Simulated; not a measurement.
**BaMn2Sb2: density, localisation and related maps**

The calculation's input:

```
crystal:
  lattice:
    - [-2.265153, 2.265153, 6.471912]
    - [2.265153, -2.265153, 6.471912]
    - [2.265153, 2.265153, -6.471912]
  atoms:
    - { symbol: Ba, position: [0.0, 0.0, 0.0] }
    - { symbol: Sb, position: [0.363767, 0.363767, 0.0] }
    - { symbol: Sb, position: [0.636233, 0.636233, 0.0] }
    - { symbol: Mn, position: [0.25, 0.75, 0.5], spin: 4.0 }
    - { symbol: Mn, position: [0.75, 0.25, 0.5], spin: 4.0 }
hamiltonian:
  xc: revpbe
  pseudopotentials: { kind: paw }
magnetization:
  spin_polarized: true
kpoints:
  mp_grid: { grid: [8, 8, 8] }
  band_path:
    path:
      - [[0.0, 0.0, 0.0], [0.0, 0.0, 0.5], [-0.0612491239, 0.0612491239, 0.5], [-0.280624562, 0.280624562, 0.280624562], [0.0, 0.0, 0.0], [0.5, 0.5, -0.5], [0.280624562, 0.719375438, -0.280624562], [0.0, 0.5, 0.0], [0.25, 0.25, 0.25], [0.5, 0.5, -0.0612491239], [0.5, 0.5, -0.5]]
      - [[0.0, 0.0, 0.5], [0.25, 0.25, 0.25]]
    npoints: 14
scf:
  occupations: { method: fermi_dirac, width: 0.05 }
  n_extra_bands: 12
output:
  forces: true
  stress: true
  eigenvalues: true
  fatbands: false
  write_density: true
  write_potential: true
  elf: true
  volumetric_format: npy
```

Launched as:

```sh
dft run input.yaml --threads 2 --pin off --max-ram 5120MiB --backend cpu --events-out ev --progress --plain --runs-dir out
```

Below, planes, directions and counts refer to the conventional cell (a = 4.53 Å, b = 4.53 Å, c = 12.94 Å, α = 90.00°, β = 90.00°, γ = 90.00°).

Space group I4/mmm; a structure from a database of computed crystals, not necessarily the ambient phase; the SCF solution may not be the lowest one; the program warned that another magnetic order may lie lower; spin-polarised.

Method: the program Kohn-Sham DFT of a periodic cell, revPBE, built-in PAW.

Core electrons are frozen (PAW), and the valence fields are smoothed inside the atomic spheres.

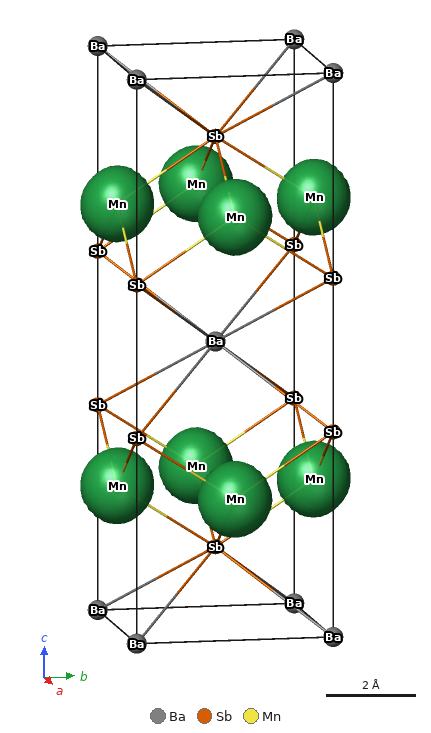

Figure 1. Isosurface of the spin density (up minus down) at +0.3 e/Å³ (green), seen slightly off an axis. Sticks mark near contacts.

**Which atoms carry the moments, and with what signs?**

The spin density sits on Mn: +3.7 μB (×4) in one cell of 10 atoms, with smaller moments on Ba (up to +0.06 μB) and Sb (up to −0.05 μB): parallel moments (a ferromagnetic arrangement) in this solution. The cell of the calculation (5 atoms) carries 7.8 μB of net spin moment.

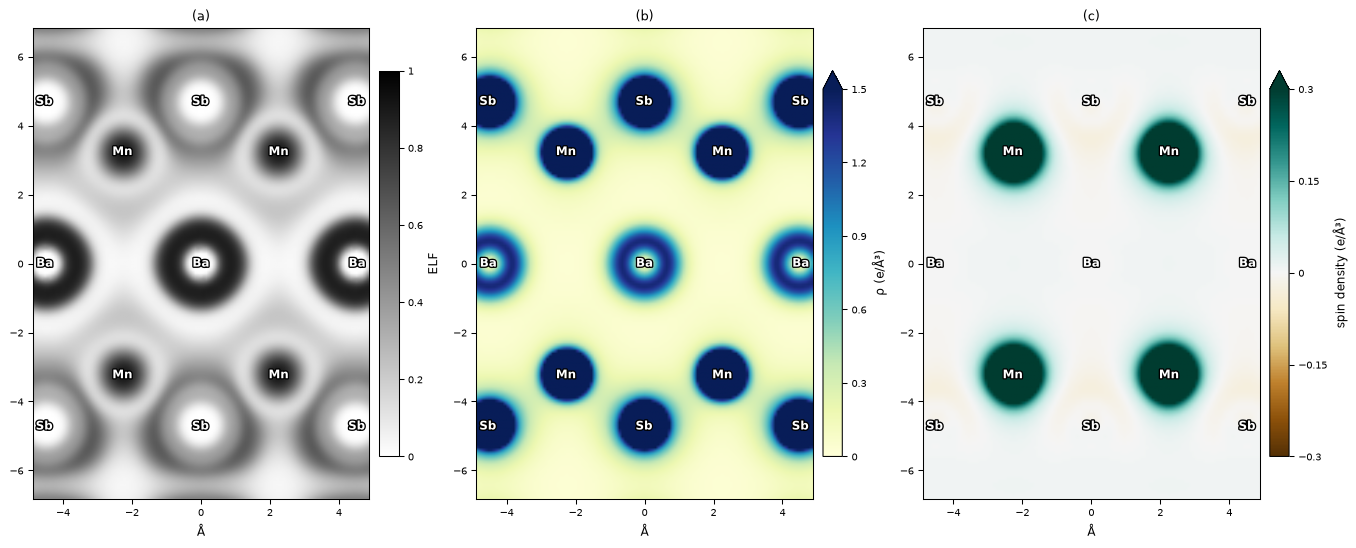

Figure 2. (a) electron localisation function; (b) valence electron density; (c) magnetisation density (up minus down) on the (010) plane of the conventional cell.

**Read the bonding off the picture.**

The section cuts through Ba, Sb and Mn sites. Mn–Sb (2.70 Å): ρ is about 0.33 e/Å³ halfway; the ELF reaches about 0.50 near the midpoint. Between the atoms the lowest density in this plane is 0.03 e/Å³. The features right at Ba and Mn lie inside the PAW spheres, where the map follows smoothed inner orbitals and isn't to be read closely.

Time and hardware: the revPBE band structure behind this (5 atoms in its input) took 19 s on 2 threads of AMD EPYC 9B45 (Zen 5), with a peak memory of 1.2 GiB. The host was shared with other jobs. The program was a development build.
